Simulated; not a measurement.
# Charge state +1 of H_i (bond centre, by F) in KAsF6 (R-3), part 2 of 2

Wanted: the geometry of H_i (bond centre, by F) at charge +1 in KAsF6 (R-3), and the states that it brings. We take a cell of 64 host atoms with 1 H put in.

Plane-wave PAW DFT, PBEsol; relaxation and single points of a defect supercell at fixed charge in a uniform background.

So far: Starting point; Relaxing the atoms, PBEsol.

## 2. Relaxing the atoms, PBEsol (continued)

Level of this step: plane-wave PAW DFT, PBEsol; relaxation of all atoms of a defect supercell at fixed charge in a uniform background.

The steps of the relaxation:

```tsv
step	energy less that of the first step (eV)	largest force component (eV/Å)
1	0.0000	46.0178
2	-9.9546	20.1755
3	-14.5450	7.6632
4	-16.3272	3.1245
5	-16.9604	1.9589
6	-17.2016	1.3513
7	-17.3859	1.3944
8	-17.6250	1.4097
9	-17.8651	2.0391
10	-18.1334	1.7363
11	-18.4066	1.3537
12	-18.6913	0.9334
13	-18.8472	0.6368
14	-18.8427	0.6334
15	-18.9043	0.2049
16	-18.8877	0.6617
17	-18.9138	0.1945
18	-18.9226	0.0700
19	-18.9251	0.0163
20	-18.9255	0.0062
21	-18.9256	0.0128
22	-18.9257	0.0058
```

Relaxation steps 14, 16 were tried and not accepted.

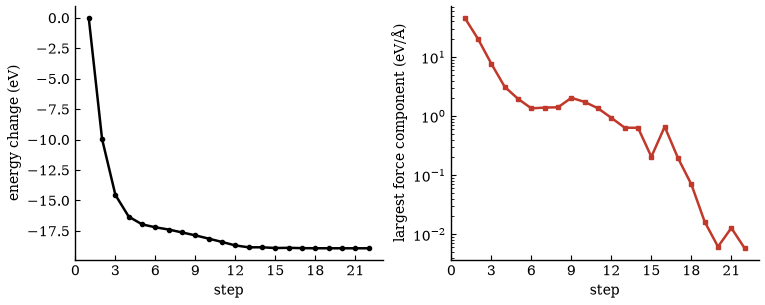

Energy and largest force along the relaxation.

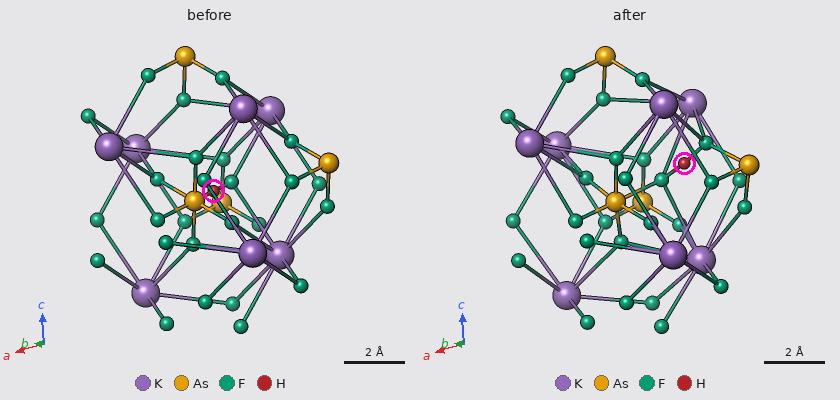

Before and after: the atoms that start within 5 Å of the centre. H65, which moves most, is ringed if it is among them.

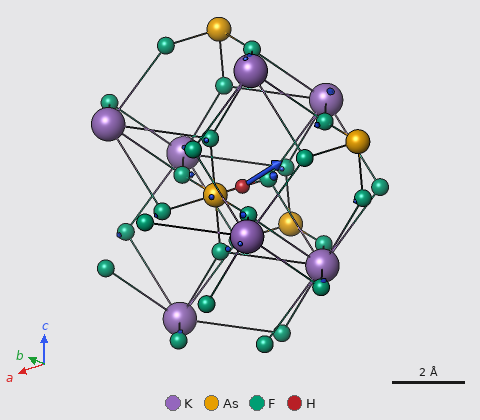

Displacements in the relaxation from the typed sites near the centre, scaled, the mean shift taken out; the longest in the cell stands for 1.94 Å.

The atoms that moved most (Å, from the sites as typed, ahead of the random displacement, the mean shift of all atoms taken out):

```tsv
atom	dx	dy	dz	length
H65	-1.355	-1.198	-0.700	1.939
F14	-0.429	-0.020	-0.099	0.441
K9	0.192	-0.294	0.005	0.351
F23	-0.162	0.156	0.131	0.261
F11	0.189	0.133	0.113	0.257
F43	-0.118	-0.098	-0.194	0.247
F37	-0.178	-0.099	-0.122	0.237
K1	0.133	0.122	-0.135	0.225
```

The largest force component ends at 0.0058 eV/Å, within the tolerance of 0.01 eV/Å. The energy fell by 18.93 eV, counted from the randomly displaced start.

Neighbours of H65 at the end:

```tsv
atom	distance (Å)
F11	1.147
F14	1.154
F32	2.574
F5	2.589
F23	2.628
As58	2.650
As26	2.722
F20	2.888
F4	2.922
```

Among the atoms that came to bonding distance: F11–H65 1.15 Å (from 3.29).

## 3. Single point

This run also reports how far each state near the gap is spread.

The input, qp1.point/input.yaml:

```yaml
crystal:
  checkpoint: "../qp1.relax_smeared.run"
  host: checkpoint
total_charge: 1
basis:
  ecutwfc: 420
  xc_grid: 2
hamiltonian:
  xc: pbesol
kpoints:
  mp_grid: { grid: [1, 1, 1] }
scf:
  occupations: { method: fermi_dirac, width: 0.01 }
  max_iter: 80
output:
  forces: true
  eigenvalues: true
  charged_corrections:
    epsilon: [1.98, 1.98, 2.03]
    static_epsilon: [8.0, 8.0, 5.61]
    defect_position: [0.442025, 0.430776, 0.519555]
  eigenstates: { localisation: true }
  populations: true
  band_densities: [{ bands: [v1, v1] }, { bands: [c1, c1] }]
  write_density: true
  write_potential: true
  volumetric_format: npy
  elf: true
checkpoint:
  read: "../qp1.relax_smeared.run"
  write: "../qp1.point.run"
  compress: false
  write_wavefunctions: false
  write_every: 100000
```

Launch:

```bash
$ dft run input.yaml --threads 4 --pin off --max-ram 7536MiB --backend cpu --events-out ev --progress --plain --runs-dir out
```

Numbers of over 12 decimals in the logs are rounded to 6 here.

Log:

```text
[...]
crystal.checkpoint: the structure is that of <dir>, a `relax` run, at its step 22: its result, under pbesol at a charge of 1 e; 65 atoms read, 0 with a starting moment; crystal.structure_sha256 for this input is
[...]
Crystal: 65 atoms, lattice volume = 929.417 Å³
Basis set: ecut = 420 eV, 18215 PW (Γ), exchange–correlation on 144×144×144 points (8 copies of the dense FFT grid, shifted against one another)
Bands: 329, of which v1, the nominal top of the filled ones, is band 264 counted from 1 (263 counted from 0)
Symmetry: 1 space group operations
[...]
k-points: 1
[...]
Stability of the state it starts from, as read at its close in the unpolarized treatment: not read negative (Ritz values of 1 − χ₀K, real part plus size of imaginary part, from 1.1 to 1.3, by its mixing steps under no symmetry)
[...]
SCF iter   1: F=—  HF=-89096.088264 eV  |F-HF|=—  |Δ(HF+E_count)|=         —  Δρ=9.61e-7  dr2=1.05e-8  ethr=6.31e-12  ⟨swp⟩=4.0  Hψ=808  notcnv=0
[...]
SCF iter   2: F=-89096.088264 eV  HF=-89096.088264 eV  |F-HF|=8.44e-10  |Δ(HF+E_count)|=   2.18e-9  Δρ=4.92e-7  dr2=4.38e-9  ethr=2.00e-12  ⟨swp⟩=7.0  Hψ=1561  notcnv=0
SCF 1 converged in 2 iterations: F = -89096.088264 eV  dr2 = 4.38e-9
[...]
SCF converged after 2 iterations
Free energy (F): -89096.088264 eV
[...]
Internal energy: -89096.088264 eV  (E = F + TS)
E sigma→0 (E₀):  -89096.088264 eV
Fermi energy:    3.033784 eV
[...]
--- Forces (eV/Å), atoms counted from 1 ---
  atom   1  K     -0.00083312    -0.00066710    -0.00437156
  atom   2  As    -0.00196388     0.00579432    -0.00089526
  [... 8 atoms left out ...]
  atom  11  F      0.00081916     0.00318086     0.00003127
  [... 2 atoms left out ...]
  atom  14  F     -0.00001226     0.00180293    -0.00065582
  [... 8 atoms left out ...]
  atom  23  F     -0.00203566     0.00019645    -0.00037711
  [... 8 atoms left out ...]
  atom  32  F     -0.00002908    -0.00096624     0.00066964
  [... 4 atoms left out ...]
  atom  37  F      0.00145427    -0.00036640    -0.00027004
  [... 5 atoms left out ...]
  atom  43  F     -0.00241738    -0.00060371    -0.00073168
  [... 8 atoms left out ...]
  atom  52  F     -0.00037576    -0.00021458    -0.00077442
  [... 5 atoms left out ...]
  atom  58  As     0.00171234    -0.00085694     0.00053832
  [... 6 atoms left out ...]
  atom  65  H      0.00108535    -0.00402144     0.00128137
  max |Σ_I F_I| component: 1.71e-5 eV/Å
[...]
F Makov-Payne    = n/a  (the rows are of the electrons' constant alone; dft place-levels tells what screens the charge)
[...]
--- Band table (eV) ---
[...]
--- Löwdin populations: 65 sites ---
  site symbol       q [e]
     0      K      8.1576
     1     As     12.7662
  [... 8 atoms left out ...]
    10      F      7.3907
  [... 2 atoms left out ...]
    13      F      7.3880
  [... 8 atoms left out ...]
    22      F      7.4265
  [... 8 atoms left out ...]
    31      F      7.4304
  [... 4 atoms left out ...]
    36      F      7.4208
  [... 5 atoms left out ...]
    42      F      7.4194
  [... 8 atoms left out ...]
    51      F      7.4238
  [... 5 atoms left out ...]
    57     As     12.7650
  [... 6 atoms left out ...]
    64      H      0.5498
  spilling = 0.004956 (of n_electrons = 528.000000)
--- Band densities, each state counted as filled ---
  window                                       electrons  max residual (eV)  cut levels
  bands: [v1, v1]                               2.000000             2.6e-9           0
  bands: [c1, c1]                               2.000000             2.0e-5           0
```

Wall time 5.9 s (4 threads of Arm Neoverse V2, shared host); peak memory 1.2 GiB.

States next to the filling edge at the first k-point, on the run's own zero (eigenstates.tsv). The participation number counts the atoms that a state is spread over, of 65; bands count from 0.

```tsv
spin	band	energy (eV)	occupation	participation	largest share on	share
both	258	0.467	2.00	9.6	F30	0.18
both	259	0.491	2.00	21.0	F53	0.08
both	260	0.503	2.00	20.2	F4	0.09
both	261	0.509	2.00	15.2	F3	0.09
both	262	0.599	2.00	23.2	F30	0.06
both	263	0.646	2.00	30.1	F30	0.05
both	264	5.421	0.00	17.5	As58	0.12
both	265	5.857	0.00	11.5	As26	0.16
both	266	6.300	0.00	40.7	As2	0.07
both	267	6.740	0.00	14.0	As2	0.15
both	268	6.798	0.00	22.8	As10	0.12
```

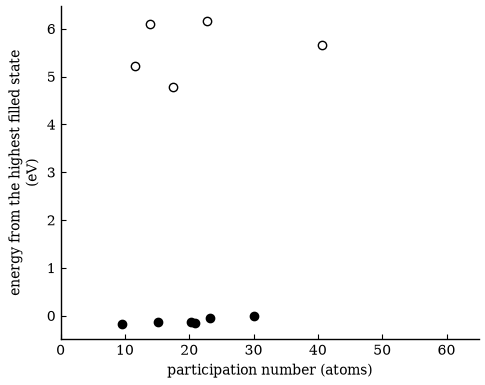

States next to the filling edge at the first k-point: energy against spread. Filled marks are occupied, open marks empty.

Under PBEsol at the zone centre alone, the highest filled state is spread over 30 of 65 atoms, and the lowest empty one, 4.77 eV above it, is spread over 18 of 65 atoms.

Löwdin populations of the atoms near the centre, and their excess over far atoms of the same element, which can also hold differences between inequivalent host sites (the log counts sites from 0):

```tsv
atom	distance from the centre (Å)	electrons	excess
F14	0.99	7.388	-0.065
As58	1.03	12.765	-0.001
F43	1.76	7.419	-0.034
F37	1.83	7.421	-0.033
H65	1.94	0.550	-
F32	2.06	7.430	-0.023
F23	2.13	7.427	-0.027
F52	2.73	7.424	-0.030
```

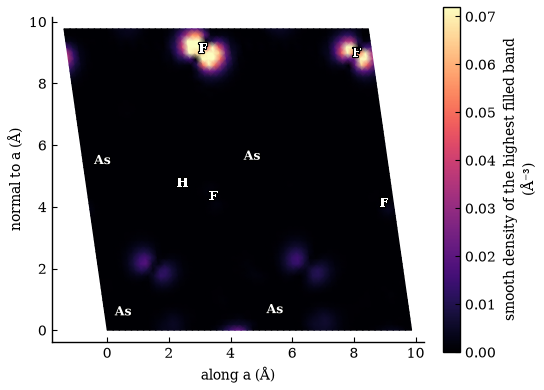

Smooth density of the highest filled band in the ab plane at fractional z = 0.520, through the centre, with atoms of As and F and H within 0.45 Å of it.

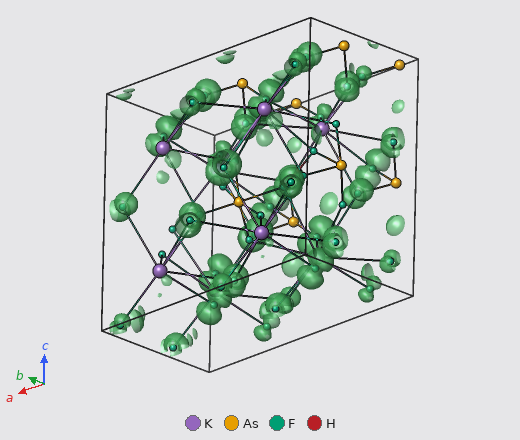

Surface of smooth density of the highest filled band = 0.015 Å⁻³, which holds about 70 % of the integral of its size. H lies hidden behind other atoms in this view.

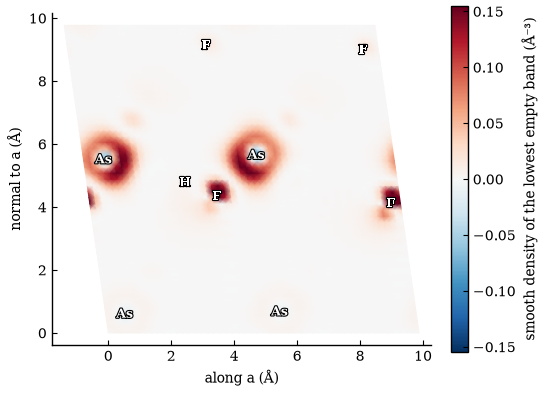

Smooth density of the lowest empty band in the ab plane at fractional z = 0.520, through the centre, with atoms of As and F and H within 0.45 Å of it.

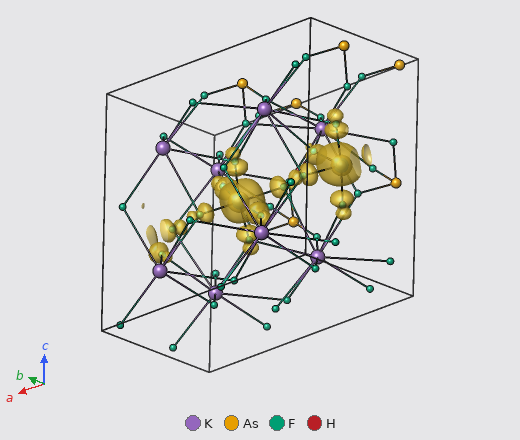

Surfaces of smooth density of the lowest empty band = ±0.046 Å⁻³, which hold about 50 % of the integral of its size. The two colours are the two signs. H lies hidden behind other atoms in this view.

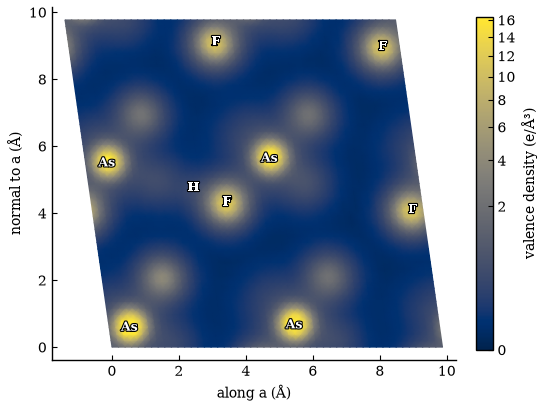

Valence density in the ab plane at fractional z = 0.520, through the centre, with atoms of As and F and H within 0.45 Å of it. It is the smooth field of the valence electrons, not physical close to the nuclei. The colour scale is stretched toward low values.

## 4. What came out

| Property | Result |
| --- | --- |
| charge | +1 |
| total moment | none, the run has no spin polarisation |
| energy gained in the first finished relaxation of this state as set up | 18.93 eV, from the start as set up |
| largest displacement from the places given at the start | 1.94 Å |
| neighbours of H65 | F 1.15, F 1.15, F 2.57, F 2.59, F 2.63, As 2.65 Å |
| highest filled state at the first k-point | spread over 30 of 65 atoms |
| lowest empty state at the first k-point | 4.77 eV above it, spread over 18 of 65 atoms |

At charge +1 the cell relaxes by 18.93 eV from its start (a figure that depends in part on that start) in its first finished relaxation; after the last one (PBEsol) atoms stand up to 1.94 Å from the places given at the start; at the first k-point the highest filled state is spread over 30 of 65 atoms and the lowest empty one lies 4.77 eV above it. The energy fell by 18.926 eV from the randomly displaced start; against the sites as typed, H65 ends farthest off, by 1.94 Å, once the mean shift is taken out. H65 ends 1.94 Å from where it was put, so the defect's name tells the start alone. Keep in mind: sampling at the zone centre alone can move energies of charged and open-shell states by tenths of an eV or more in cells of this size; PBEsol makes the gap too small and tends to spread out bound carriers.

[Logs are printed without paths, hosts, clocks, repeated set-up lines and the standing remarks that a program may print on its own settings, such as how far it seeks lower states.]

[Hosts, paths, dates, database ids (printed as entryN), source tags and the programs' standing remarks are cut or masked in the printed files.]

[A defect's name tells the site on which it was built; relaxed atoms can leave that site.]

[For some hosts the program warned that the k-mesh of the response run may be too coarse for force constants and the static dielectric constant; such warnings are not shown here.]
